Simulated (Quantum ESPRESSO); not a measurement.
# The states of the two spins in NiPSe3, part 2 of 2

Where do the states of the two spins of NiPSe3 lie?

Quantum ESPRESSO 7.5; LDA; plane waves with GBRV 1.5 LDA potentials, no spin-orbit coupling.

So far, absolute magnetization (μB): step 2 (ground-state run) 1.53.

**3. Post-processing**

Level of this step: LDA; plane waves with GBRV 1.5 LDA potentials, no spin-orbit coupling, projections on orthogonalised atomic orbitals (Quantum ESPRESSO).

projwfc.in reads:

```
&PROJWFC
  prefix = 'pwscf'
  outdir = './tmp'
  filpdos = 'pdos'
  ngauss = 0
  degauss = 0.01
  DeltaE = 0.05
  Emin = -2.14
  Emax = 11.86
/
```

On the command line:

```sh
OMP_NUM_THREADS=1 mpirun -n 4 projwfc.x -nk 4 -in projwfc.in > projwfc.out
```

Output:

```text
[banner, memory and clock lines left out]
Program PROJWFC v.7.5 starts

     [... lines left out ...]
     IMPORTANT: XC functional enforced from input :
     Exchange-correlation= PZ
                           (   1   1   0   0   0   0   0)
     Any further DFT definition will be discarded
     Please, verify this is what you really want

     G-vector sticks info

     Check: negative core charge=   -0.000002

     Gaussian broadening (read from input): ngauss,degauss=   0    0.010000

     Calling projwave ....

  Problem Sizes
  natomwfc =           58
  nbnd     =           59
  nkstot   =           48
  npwx     =         6298
  nkb      =          180

     Atomic states used for projection
     (read from pseudopotential files):

     state #   1: atom   1 (Ni1), wfc  1 (l=0 m= 1)
     state #   2: atom   1 (Ni1), wfc  2 (l=1 m= 1)
     state #   3: atom   1 (Ni1), wfc  2 (l=1 m= 2)
     state #   4: atom   1 (Ni1), wfc  2 (l=1 m= 3)
     state #   5: atom   1 (Ni1), wfc  3 (l=2 m= 1)
     state #   6: atom   1 (Ni1), wfc  3 (l=2 m= 2)
     state #   7: atom   1 (Ni1), wfc  3 (l=2 m= 3)
     state #   8: atom   1 (Ni1), wfc  3 (l=2 m= 4)
     state #   9: atom   1 (Ni1), wfc  3 (l=2 m= 5)
     state #  10: atom   1 (Ni1), wfc  4 (l=0 m= 1)
     state #  11: atom   1 (Ni1), wfc  5 (l=1 m= 1)
     state #  12: atom   1 (Ni1), wfc  5 (l=1 m= 2)
     state #  13: atom   1 (Ni1), wfc  5 (l=1 m= 3)
     state #  14: atom   2 (Ni2), wfc  1 (l=0 m= 1)
     state #  15: atom   2 (Ni2), wfc  2 (l=1 m= 1)
     state #  16: atom   2 (Ni2), wfc  2 (l=1 m= 2)
     state #  17: atom   2 (Ni2), wfc  2 (l=1 m= 3)
     state #  18: atom   2 (Ni2), wfc  3 (l=2 m= 1)
     state #  19: atom   2 (Ni2), wfc  3 (l=2 m= 2)
     state #  20: atom   2 (Ni2), wfc  3 (l=2 m= 3)
     state #  21: atom   2 (Ni2), wfc  3 (l=2 m= 4)
     state #  22: atom   2 (Ni2), wfc  3 (l=2 m= 5)
     state #  23: atom   2 (Ni2), wfc  4 (l=0 m= 1)
     state #  24: atom   2 (Ni2), wfc  5 (l=1 m= 1)
     state #  25: atom   2 (Ni2), wfc  5 (l=1 m= 2)
     state #  26: atom   2 (Ni2), wfc  5 (l=1 m= 3)
     state #  27: atom   3 (P  ), wfc  1 (l=0 m= 1)
     state #  28: atom   3 (P  ), wfc  2 (l=1 m= 1)
     state #  29: atom   3 (P  ), wfc  2 (l=1 m= 2)
     state #  30: atom   3 (P  ), wfc  2 (l=1 m= 3)
     state #  31: atom   4 (P  ), wfc  1 (l=0 m= 1)
     state #  32: atom   4 (P  ), wfc  2 (l=1 m= 1)
     state #  33: atom   4 (P  ), wfc  2 (l=1 m= 2)
     state #  34: atom   4 (P  ), wfc  2 (l=1 m= 3)
     state #  35: atom   5 (Se ), wfc  1 (l=0 m= 1)
     state #  36: atom   5 (Se ), wfc  2 (l=1 m= 1)
     state #  37: atom   5 (Se ), wfc  2 (l=1 m= 2)
     state #  38: atom   5 (Se ), wfc  2 (l=1 m= 3)
     state #  39: atom   6 (Se ), wfc  1 (l=0 m= 1)
     state #  40: atom   6 (Se ), wfc  2 (l=1 m= 1)
     state #  41: atom   6 (Se ), wfc  2 (l=1 m= 2)
     state #  42: atom   6 (Se ), wfc  2 (l=1 m= 3)
     state #  43: atom   7 (Se ), wfc  1 (l=0 m= 1)
     state #  44: atom   7 (Se ), wfc  2 (l=1 m= 1)
     state #  45: atom   7 (Se ), wfc  2 (l=1 m= 2)
     state #  46: atom   7 (Se ), wfc  2 (l=1 m= 3)
     state #  47: atom   8 (Se ), wfc  1 (l=0 m= 1)
     state #  48: atom   8 (Se ), wfc  2 (l=1 m= 1)
     state #  49: atom   8 (Se ), wfc  2 (l=1 m= 2)
     state #  50: atom   8 (Se ), wfc  2 (l=1 m= 3)
     state #  51: atom   9 (Se ), wfc  1 (l=0 m= 1)
     state #  52: atom   9 (Se ), wfc  2 (l=1 m= 1)
     state #  53: atom   9 (Se ), wfc  2 (l=1 m= 2)
     state #  54: atom   9 (Se ), wfc  2 (l=1 m= 3)
     state #  55: atom  10 (Se ), wfc  1 (l=0 m= 1)
     state #  56: atom  10 (Se ), wfc  2 (l=1 m= 1)
     state #  57: atom  10 (Se ), wfc  2 (l=1 m= 2)
     state #  58: atom  10 (Se ), wfc  2 (l=1 m= 3)

 [... projections of the bands left out ...]

Lowdin Charges:

     Atom #   1: total charge =  18.4878, s =  2.5294, p =  7.2693, d =  8.6891,
                 spin up      =   9.5129, s =  1.2657,
                 spin up      =   9.5129, p =  3.6333, pz=  1.2155, px=  1.2090, py=  1.2089,
                 spin up      =   9.5129, d =  4.6138, dz2=  0.9684, dxz=  0.8929, dyz=  0.8905, dx2-y2=  0.9319, dxy=  0.9300,
                 spin down    =   8.9749, s =  1.2637,
                 spin down    =   8.9749, p =  3.6360, pz=  1.2170, px=  1.2098, py=  1.2092,
                 spin down    =   8.9749, d =  4.0752, dz2=  0.9619, dxz=  0.7126, dyz=  0.7150, dx2-y2=  0.8423, dxy=  0.8435,
                 polarization =   0.5380, s =  0.0020, p = -0.0027, d =  0.5386,
     Atom #   2: total charge =  18.4878, s =  2.5294, p =  7.2693, d =  8.6890,
                 spin up      =   8.9749, s =  1.2637,
                 spin up      =   8.9749, p =  3.6360, pz=  1.2170, px=  1.2098, py=  1.2092,
                 spin up      =   8.9749, d =  4.0752, dz2=  0.9619, dxz=  0.7126, dyz=  0.7150, dx2-y2=  0.8423, dxy=  0.8435,
                 spin down    =   9.5129, s =  1.2657,
                 spin down    =   9.5129, p =  3.6333, pz=  1.2155, px=  1.2090, py=  1.2089,
                 spin down    =   9.5129, d =  4.6138, dz2=  0.9684, dxz=  0.8929, dyz=  0.8905, dx2-y2=  0.9319, dxy=  0.9300,
                 polarization =  -0.5380, s = -0.0020, p =  0.0027, d = -0.5386,
     Atom #   3: total charge =   4.5806, s =  1.4640, p =  3.1165, d =  0.0000,
                 spin up      =   2.2903, s =  0.7320,
                 spin up      =   2.2903, p =  1.5583, pz=  0.5537, px=  0.5021, py=  0.5025,
                 spin up      =   2.2903, d =  0.0000, dz2=  0.0000, dxz=  0.0000, dyz=  0.0000, dx2-y2=  0.0000, dxy=  0.0000,
                 spin down    =   2.2903, s =  0.7320,
                 spin down    =   2.2903, p =  1.5583, pz=  0.5537, px=  0.5021, py=  0.5025,
                 spin down    =   2.2903, d =  0.0000, dz2=  0.0000, dxz=  0.0000, dyz=  0.0000, dx2-y2=  0.0000, dxy=  0.0000,
                 polarization =  -0.0000, s = -0.0000, p = -0.0000, d =  0.0000,
     Atom #   4: total charge =   4.5806, s =  1.4640, p =  3.1165, d =  0.0000,
                 spin up      =   2.2903, s =  0.7320,
                 spin up      =   2.2903, p =  1.5583, pz=  0.5537, px=  0.5021, py=  0.5025,
                 spin up      =   2.2903, d =  0.0000, dz2=  0.0000, dxz=  0.0000, dyz=  0.0000, dx2-y2=  0.0000, dxy=  0.0000,
                 spin down    =   2.2903, s =  0.7320,
                 spin down    =   2.2903, p =  1.5583, pz=  0.5537, px=  0.5021, py=  0.5025,
                 spin down    =   2.2903, d =  0.0000, dz2=  0.0000, dxz=  0.0000, dyz=  0.0000, dx2-y2=  0.0000, dxy=  0.0000,
                 polarization =  -0.0000, s = -0.0000, p = -0.0000, d =  0.0000,
     Atom #   5: total charge =   5.8515, s =  1.7905, p =  4.0610, d =  0.0000,
                 spin up      =   2.9258, s =  0.8953,
                 spin up      =   2.9258, p =  2.0305, pz=  0.7843, px=  0.5293, py=  0.7170,
                 spin up      =   2.9258, d =  0.0000, dz2=  0.0000, dxz=  0.0000, dyz=  0.0000, dx2-y2=  0.0000, dxy=  0.0000,
                 spin down    =   2.9258, s =  0.8953,
                 spin down    =   2.9258, p =  2.0305, pz=  0.7843, px=  0.5293, py=  0.7170,
                 spin down    =   2.9258, d =  0.0000, dz2=  0.0000, dxz=  0.0000, dyz=  0.0000, dx2-y2=  0.0000, dxy=  0.0000,
                 polarization =   0.0000, s = -0.0000, p =  0.0000, d =  0.0000,
     Atom #   6: total charge =   5.8515, s =  1.7905, p =  4.0610, d =  0.0000,
                 spin up      =   2.9258, s =  0.8953,
                 spin up      =   2.9258, p =  2.0305, pz=  0.7843, px=  0.5293, py=  0.7170,
                 spin up      =   2.9258, d =  0.0000, dz2=  0.0000, dxz=  0.0000, dyz=  0.0000, dx2-y2=  0.0000, dxy=  0.0000,
                 spin down    =   2.9258, s =  0.8953,
                 spin down    =   2.9258, p =  2.0305, pz=  0.7843, px=  0.5293, py=  0.7170,
                 spin down    =   2.9258, d =  0.0000, dz2=  0.0000, dxz=  0.0000, dyz=  0.0000, dx2-y2=  0.0000, dxy=  0.0000,
                 polarization =   0.0000, s = -0.0000, p =  0.0000, d =  0.0000,
     Atom #   7: total charge =   5.8433, s =  1.7903, p =  4.0530, d =  0.0000,
                 spin up      =   2.9206, s =  0.8952,
                 spin up      =   2.9206, p =  2.0254, pz=  0.7828, px=  0.6662, py=  0.5764,
                 spin up      =   2.9206, d =  0.0000, dz2=  0.0000, dxz=  0.0000, dyz=  0.0000, dx2-y2=  0.0000, dxy=  0.0000,
                 spin down    =   2.9227, s =  0.8951,
                 spin down    =   2.9227, p =  2.0276, pz=  0.7842, px=  0.6702, py=  0.5733,
                 spin down    =   2.9227, d =  0.0000, dz2=  0.0000, dxz=  0.0000, dyz=  0.0000, dx2-y2=  0.0000, dxy=  0.0000,
                 polarization =  -0.0021, s =  0.0001, p = -0.0022, d =  0.0000,
     Atom #   8: total charge =   5.8433, s =  1.7903, p =  4.0530, d =  0.0000,
                 spin up      =   2.9227, s =  0.8951,
                 spin up      =   2.9227, p =  2.0276, pz=  0.7842, px=  0.6702, py=  0.5733,
                 spin up      =   2.9227, d =  0.0000, dz2=  0.0000, dxz=  0.0000, dyz=  0.0000, dx2-y2=  0.0000, dxy=  0.0000,
                 spin down    =   2.9206, s =  0.8952,
                 spin down    =   2.9206, p =  2.0254, pz=  0.7828, px=  0.6662, py=  0.5764,
                 spin down    =   2.9206, d =  0.0000, dz2=  0.0000, dxz=  0.0000, dyz=  0.0000, dx2-y2=  0.0000, dxy=  0.0000,
                 polarization =   0.0021, s = -0.0001, p =  0.0022, d =  0.0000,
     Atom #   9: total charge =   5.8433, s =  1.7903, p =  4.0530, d =  0.0000,
                 spin up      =   2.9227, s =  0.8951,
                 spin up      =   2.9227, p =  2.0276, pz=  0.7842, px=  0.6702, py=  0.5733,
                 spin up      =   2.9227, d =  0.0000, dz2=  0.0000, dxz=  0.0000, dyz=  0.0000, dx2-y2=  0.0000, dxy=  0.0000,
                 spin down    =   2.9206, s =  0.8952,
                 spin down    =   2.9206, p =  2.0254, pz=  0.7828, px=  0.6662, py=  0.5764,
                 spin down    =   2.9206, d =  0.0000, dz2=  0.0000, dxz=  0.0000, dyz=  0.0000, dx2-y2=  0.0000, dxy=  0.0000,
                 polarization =   0.0021, s = -0.0001, p =  0.0022, d =  0.0000,
     Atom #  10: total charge =   5.8433, s =  1.7903, p =  4.0530, d =  0.0000,
                 spin up      =   2.9206, s =  0.8952,
                 spin up      =   2.9206, p =  2.0254, pz=  0.7828, px=  0.6662, py=  0.5764,
                 spin up      =   2.9206, d =  0.0000, dz2=  0.0000, dxz=  0.0000, dyz=  0.0000, dx2-y2=  0.0000, dxy=  0.0000,
                 spin down    =   2.9227, s =  0.8951,
                 spin down    =   2.9227, p =  2.0276, pz=  0.7842, px=  0.6702, py=  0.5733,
                 spin down    =   2.9227, d =  0.0000, dz2=  0.0000, dxz=  0.0000, dyz=  0.0000, dx2-y2=  0.0000, dxy=  0.0000,
                 polarization =  -0.0021, s =  0.0001, p = -0.0022, d =  0.0000,
     Spilling Parameter:   0.0096
```

Run time: 3.3 s. Hardware: 4 MPI ranks of Arm Neoverse V2, shared host; peak memory 0.47 GiB; 13 s of CPU time.

The density of states has structure finer than the step of the table below, so its rows give means over 1 eV, whole bins alone (the curve runs from -9.00 to 5.05 eV). Peaks (eV: height): up = down -3.8: 7.3, -2.3: 5.85, -1.7: 6.93, -1.3: 7.26; Ni1 d up -3.9: 1.07, -3.3: 1.37, -1.9: 3.63, -0.3: 0.995; Ni1 d down -1.3: 4.36, 0.4: 1.54; Ni2 d up -1.3: 4.36, 0.4: 1.54; Ni2 d down -3.9: 1.07, -3.3: 1.37, -1.9: 3.63, -0.3: 0.995.

Gaussian broadening of 0.136 eV on the SCF mesh. The density of states by energy, zero at the Fermi level; means over each step; 7 of 9 lines; values in states/eV/cell:

```
energy (eV)  up = down  Ni1 d up  Ni1 d down  Ni2 d up  Ni2 d down  P3 p up  P3 p down
         -8          0         0           0         0           0        0          0
         -7      0.621   0.00700     0.00591   0.00591     0.00700   0.0988     0.0988
         -6       3.37    0.0432      0.0342    0.0342      0.0432    0.547      0.547
         -5       1.59    0.0357      0.0245    0.0245      0.0357    0.161      0.161
         -4       4.18     0.561       0.309     0.309       0.561    0.124      0.124
         -3       4.65     0.773       0.602     0.602       0.773   0.0949     0.0949
         -2       5.69      2.18        1.07      1.07        2.18    0.110      0.110
         -1       3.34     0.567        1.76      1.76       0.567   0.0435     0.0435
          0       3.20     0.597       0.810     0.810       0.597   0.0609     0.0609
          1       1.76    0.0716       0.180     0.180      0.0716   0.0789     0.0789
          2       1.89    0.0225      0.0352    0.0352      0.0225    0.252      0.252
          3       2.89    0.0305      0.0444    0.0444      0.0305    0.604      0.604
          4       1.42   0.00883      0.0114    0.0114     0.00883    0.184      0.184
```

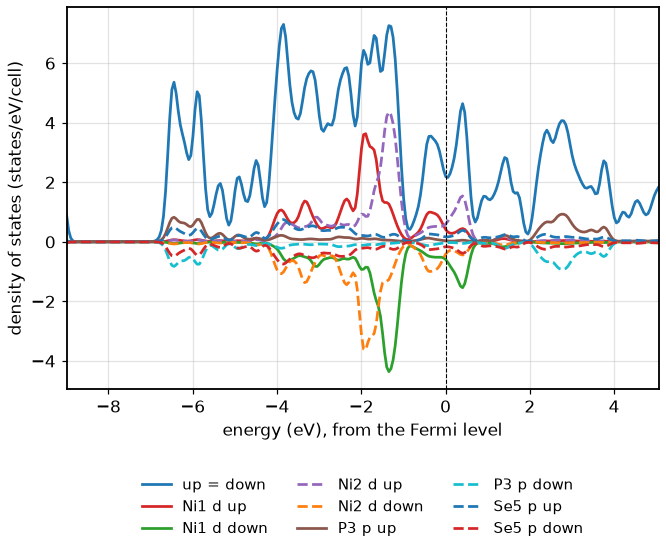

Density of states against energy. Down spins are drawn negative.

**4. Results**

```yaml
state: antiferromagnetic
largest_moment_in_a_sphere: 0.547 μB
```

**Reading.** Distinct peaks of the density of states (up = down) stand at -3.85, -3.20, -2.35, -1.70 and -1.35 eV; the one at -3.85 eV is strongest. These are Kohn–Sham states without spin–orbit coupling, on the mesh of the self-consistent run. The moments are opposed on like sites, so the totals of the two spins are equal and the projections on single atoms show the splitting.

[Logs and program files are shortened in this print: banners, set-up blocks, solver, clock and traceback lines can be left out without a mark of their own.]

[Logs are printed without paths, hosts, clocks, repeated set-up lines and the standing remarks that a program may print on its own settings, such as how far it seeks lower states.]

[Hosts, paths, dates, database ids (printed as entryN), source tags and the programs' standing remarks are cut or masked in the printed files.]

[Where a cell is said to come from a database of computed structures, the database is the Materials Project.]
